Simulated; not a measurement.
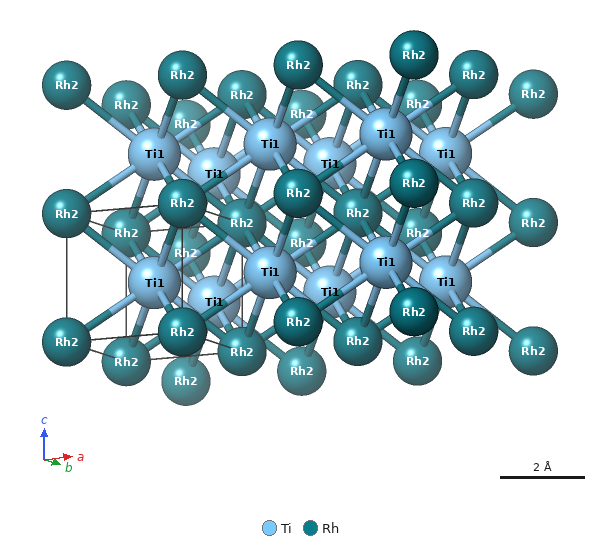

Figure 1. The structure as given in the input (ball-and-stick view of the cell of the calculation, repeated 3 × 2 × 2, seen at an oblique angle; atoms are numbered from 1 in the order of the input).

TiRh: single-point calculation

TiRh (Pm-3m, 2 atoms in the cell), computed with DFT, r2SCAN, plane waves, PAW, no spin polarisation.

The structure derives from a Materials Project entry. Figures and captions count atoms from 1; the log counts them from 0 in places.

Input file
```yaml
crystal:
  lattice:
    - [3.115202, 0.0, 0.0]
    - [0.0, 3.115202, 0.0]
    - [0.0, 0.0, 3.115202]
  atoms:
    - { symbol: Ti, position: [0.5, 0.5, 0.5] }
    - { symbol: Rh, position: [0.0, 0.0, 0.0] }
kpoints:
  mp_grid: { grid: [12, 12, 12] }
  band_path:
    path:
      - [0.0, 0.0, 0.0]
      - [0.0, 0.5, 0.0]
      - [0.5, 0.5, 0.0]
      - [0.0, 0.0, 0.0]
      - [0.5, 0.5, 0.5]
      - [0.0, 0.5, 0.0]
      - [0.5, 0.5, 0.5]
      - [0.5, 0.5, 0.0]
    npoints: 6
scf:
  occupations: { method: tetrahedron }
  eigensolver: { kind: davidson }
hamiltonian:
  xc: r2scan
  pseudopotentials: { kind: paw }
output:
  forces: true
  stress: true
  eigenvalues: true
  efg: { contact_densities: true }
  populations: true
basis:
  precision: f64
```

Machine: 1 thread of Intel Xeon (Sapphire Rapids), 16 GiB of memory available, shared host.

Launch command:
```bash
dft run input.yaml --threads 1 --pin off --max-ram 2048MiB --backend cpu --events-out ev --progress --plain --runs-dir out
```

Output
```
Warning: output.forces, output.stress, relax.cell or npt_langevin: where a Kohn–Sham band that disperses or a degenerate level is filled in part under the method tetrahedron, the forces or the stress that this run publishes need not agree with its energy (scf.occupations.method in the input reference, under Limitations); prefer a smearing scheme for the forces or the stress
Rh: output.efg is read without spin–orbit coupling, which moves field gradients at and beside such atoms by some per cent and up to a factor of two; PAW files take it under magnetization.noncollinear and magnetization.spin_orbit
Engine: dft, x86_64-unknown-linux-gnu
Pseudopotentials: kind: paw
Pseudopotential: Ti, paw, valence charge 12, recommended cutoff 500 eV (meta_gga), Ti.paw
Pseudopotential: Rh, paw, valence charge 17, recommended cutoff 500 eV (meta_gga), Rh.paw
Functional definition: r2SCAN
  parameter k0 = 0.174
  parameter k1 = 0.065
  parameter a1 = 4.9479
  exchange = r2scan_x(k0 = k0, k1 = k1, a1 = a1)
  correlation = r2scan_c
davidson cushion auto → on  (no smearing: the cushion is to keep the highest requested band from converging to the state above it; pin scf.eigensolver.cushion to override)
Crystal: 2 atoms, lattice volume = 30.231 Å³
Basis set: ecut = 500 eV, 751 PW (Γ), exchange–correlation on 96×96×96 points (64 copies of the dense FFT grid, shifted against one another)
Bands: 19, of which v1, the nominal top of the filled ones, is band 15 counted from 1 (14 counted from 0)
Symmetry: 48 space group operations
Space group: Pm-3m (ITA 221), of the structure as read, at distance tolerance 3.1e-5 Å
k-points: 84 of 1728
Non-local potential: Ti, projectors of the file, l = 0: 3, l = 1: 2, l = 2: 3, l = 3: 1
Non-local potential: Rh, projectors of the file, l = 0: 3, l = 1: 2, l = 2: 2, l = 3: 1
PAW form: soft (Blöchl's): semilocal exchange-correlation on the pseudo side does not see the compensation charge
PAW frozen core: Ti, regenerated for the run's functional (the file was generated under x = pbe(κ = 0.804, μ = 0.2195149727645171), c = pbe(β = 0.06672455060314922))
PAW frozen core: Rh, regenerated for the run's functional (the file was generated under x = pbe(κ = 0.804, μ = 0.2195149727645171), c = pbe(β = 0.06672455060314922))
PAW one-centre angular grid: Ti, 590 points (default); XC on 160 Gauss nodes
PAW one-centre angular grid: Rh, 590 points (default); XC on 160 Gauss nodes
Initial density: superposition of atomic densities (neutral atoms: chi_scale 0, normalization atom), corrected by the library's trained network
Initial wavefunctions: pseudopotential atomic-orbital guess
Functional: x = r2scan, c = r2scan; τ floored in thin density (d = 2e-4 eV/Å³)
SCF iter   1: F=—  HF=-8921.207185 eV  |F-HF|=—  |Δ(HF+E_count)|=         —  Δρ=2.91e-2  dr2=4.22e-1  dr2_τ=2.62e-2  ethr=1.77e-3  ⟨swp⟩=5.1  Hψ=6473  notcnv=1
preconditioner: auto → none  [metal: no gap  n_scr=6 (ndim 8)  ℏωp=24.4 eV  f_vac=0.000  sad-step TF]
SCF iter   2: F=—  HF=-8921.195978 eV  |F-HF|=—  |Δ(HF+E_count)|=   1.12e-2  Δρ=2.24e-2  dr2=1.85e-1  dr2_τ=3.33e-2  ethr=1.45e-3  ⟨swp⟩=3.1  Hψ=3789  notcnv=0
iter 3 solved again at ethr=1.02e-5 eV; its pass at ethr=6.37e-4 eV (dr2=2.97e-3 eV) is discarded
SCF iter   3: F=—  HF=-8921.183936 eV  |F-HF|=—  |Δ(HF+E_count)|=   1.20e-2  Δρ=3.48e-3  dr2=3.17e-3  dr2_τ=1.61e-4  ethr=1.02e-5  ⟨swp⟩=3.4  Hψ=7603  notcnv=0  defer=4
SCF iter   4: F=—  HF=-8921.184999 eV  |F-HF|=—  |Δ(HF+E_count)|=   1.06e-3  Δρ=3.37e-3  dr2=3.39e-3  dr2_τ=3.47e-4  ethr=1.02e-5  ⟨swp⟩=2.6  Hψ=3590  notcnv=0
SCF iter   5: F=—  HF=-8921.185057 eV  |F-HF|=—  |Δ(HF+E_count)|=   5.78e-5  Δρ=1.54e-3  dr2=6.67e-4  dr2_τ=1.78e-5  ethr=1.02e-5  ⟨swp⟩=2.0  Hψ=3528  notcnv=0
SCF iter   6: F=—  HF=-8921.185056 eV  |F-HF|=—  |Δ(HF+E_count)|=   9.07e-7  Δρ=3.20e-4  dr2=2.33e-5  dr2_τ=7.17e-7  ethr=2.30e-6  ⟨swp⟩=2.0  Hψ=3530  notcnv=0
SCF iter   7: F=—  HF=-8921.185054 eV  |F-HF|=—  |Δ(HF+E_count)|=   1.87e-6  Δρ=5.13e-5  dr2=6.46e-7  dr2_τ=1.37e-8  ethr=8.04e-8  ⟨swp⟩=3.2  Hψ=4159  notcnv=0  defer=1
SCF iter   8: F=-8921.185053 eV  HF=-8921.185053 eV  |F-HF|=1.76e-8  |Δ(HF+E_count)|=   1.42e-6  Δρ=9.05e-6  dr2=1.91e-8  dr2_τ=4.59e-9  ethr=2.23e-9  ⟨swp⟩=3.6  Hψ=4363  notcnv=0
SCF 1 converged in 8 iterations: F = -8921.185053 eV  dr2 = 1.91e-8
  Residual-converged pass: ⟨swp⟩=3.0  Hψ=4033  notcnv=0  max |occ|·‖R‖ = 6.5e-6 eV (tolerance 6.7e-6 eV)  dr2=2.00e-8  dr2_τ=5.13e-9  dr2_onsite=3.20e-9  max |Δocc| = 2.8e-9
  greatest PAW one-centre occupation: 1.000 electrons in one spin orbital (limit 2), on the Ti atom at site 0 (counted from 0), in its partial waves of l = 1
NSCF: frozen V_eff on 43 k-points
SCF converged after 8 iterations
Stability not checked: this state was not tested for a lower state beside it, because cold or Methfessel-Paxton smearing, or corrected tetrahedra, fill the levels in a way that the test cannot read (fill_not_monotonic; see scf.lower_state_search)
Free energy (F): -8921.185053 eV
Harris-Foulkes:  -8921.185053 eV  (|F-HF|=1.76e-8)
Internal energy: -8921.185050 eV  (E = F + TS)
E sigma→0 (E₀):  -8921.185053 eV
Entropy (-TS):   -0.000003 eV (-0.002 meV/atom)
Fermi energy:    18.373158 eV
--- Per-component energies (eV) ---
  E_band       = -296.132416
  E_kinetic    = 845.392781
  E_local      = -2490.737624  (includes V_loc(G=0)·N_el)
  E_nonlocal   = 361.470680
  E_hartree    = 929.697033
  E_xc         = -310.371333
  E_vxc        = -448.438043  (∫ρ·V_xc dr)
  E_paw        = -4660.404411  (= ΣΔE_a)
  E_vpaw       = -454.035598  (= ΣTr[D̂ρ^β])
  E_aug_tail   = 0.000757  (compensation charges beyond the density's cutoff)
  E_vtau       = 30.824034  (kinetic-family band-sum trace: ∫τ·v_τ [+ j·A + Jᵃ·Aᵃ] dr)
  E_ewald      = -3595.609516
  E_core_change = -0.623417  (= ΣΔE_core)
  E_smearing   = -0.000003  (= −TS)
  E_closure    = -0.000000  (closes the sum)
  Σ components = -8921.185053   (vs F -8921.185053, Δ=0.00e0)
--- Forces (eV/Å), atoms counted from 1 ---
  atom   1  Ti     0.00000000     0.00000000     0.00000000
  atom   2  Rh    -0.00000000    -0.00000000    -0.00000000
  max |Σ_I F_I| component: 6.18e-30 eV/Å
--- Stress (GPa, compression-positive) ---
       -4.673626       0.000000       0.000000
        0.000000      -4.673626       0.000000
        0.000000       0.000000      -4.673626
  P = ⅓ Tr σ = -4.6736 GPa (-46.736 kbar)
--- PAW observables at the nuclei: V_zz in 10²¹ V/m², potentials from the cell's mean, atoms counted from 1 ---
  atom   1  Ti V_zz =    +0.000000   η = 0.0000   by run symmetry: forbidden
            electrostatic potential = -2535.289194 V   contact ρ = 56727.624941 e/Å³
  atom   2  Rh V_zz =    -0.000000   η = 0.0000   by run symmetry: forbidden
            electrostatic potential = -7024.237458 V   contact ρ = 789360.471250 e/Å³
--- Band table (eV; the first three rows and the last of 84) ---
  k-point 0: bands = ["-62.8664", "-41.7808", "-29.9262", "-29.9262", "-29.9262", "-16.8501", "-16.8501", "-16.8501", "10.4012", "12.9289", "12.9289", "15.8461", "15.8461", "15.8461", "19.1695", "19.1695", "20.8118", "20.8118", "20.8118"]
  k-point 1: bands = ["-62.8660", "-41.7798", "-29.9320", "-29.9255", "-29.9255", "-16.8644", "-16.8497", "-16.8497", "10.5426", "12.9912", "13.0207", "15.8203", "15.8203", "15.8818", "19.0619", "19.2075", "20.6014", "20.6014", "20.7559"]
  k-point 2: bands = ["-62.8648", "-41.7770", "-29.9476", "-29.9236", "-29.9236", "-16.9033", "-16.8488", "-16.8488", "10.9520", "13.1726", "13.2784", "15.7518", "15.7518", "15.9833", "18.7579", "19.3039", "20.1038", "20.1038", "20.5996"]
  k-point 83: bands = ["-62.8481", "-41.7268", "-29.9994", "-29.9994", "-29.9994", "-17.0173", "-17.0173", "-17.0173", "14.0320", "14.0320", "14.0320", "16.4321", "16.4321", "16.4321", "17.5277", "17.5277", "20.8364", "20.8364", "26.8800"]
--- Löwdin populations: 2 sites ---
  site symbol       q [e]
     0     Ti     11.5688
     1     Rh     17.1782
  spilling = 0.008722 (of n_electrons = 29.000000)
```

File populations.tsv
```
# site	symbol	l	j	q
# orbitals = lowdin
# n_electrons = 29.000000
# spilling = 0.008722
0	Ti	0_3S	-	1.921588
0	Ti	0_4S	-	0.878889
0	Ti	1_3P	-	5.993619
0	Ti	2_3D	-	2.774732
1	Rh	0_4S	-	1.986465
1	Rh	0_5S	-	0.852063
1	Rh	1_4P	-	5.987110
1	Rh	2_4D	-	8.352591
```

Key numbers

| quantity | value |
| --- | --- |
| outcome | converged |
| space group (tolerance 0.01 Å) | Pm-3m (221) |
| electrons treated | 29 |
| free energy | −8921.1851 eV |
| Fermi energy | 18.373 eV |
| pressure | −4.67 GPa |
| largest force (length of the vector) | under 0.001 eV/Å |
| wall time | 7.1 s |
| peak memory | 0.5 GiB |

Remarks

Settings chosen away from the usual ones: scf.eigensolver.kind = "davidson", basis.precision = "f64", scf.occupations.width = null, scf.occupations.method = "tetrahedron". Warnings of the run: the field gradients leave out spin–orbit coupling; forces and stress from tetrahedron occupations may miss the slope of the energy.
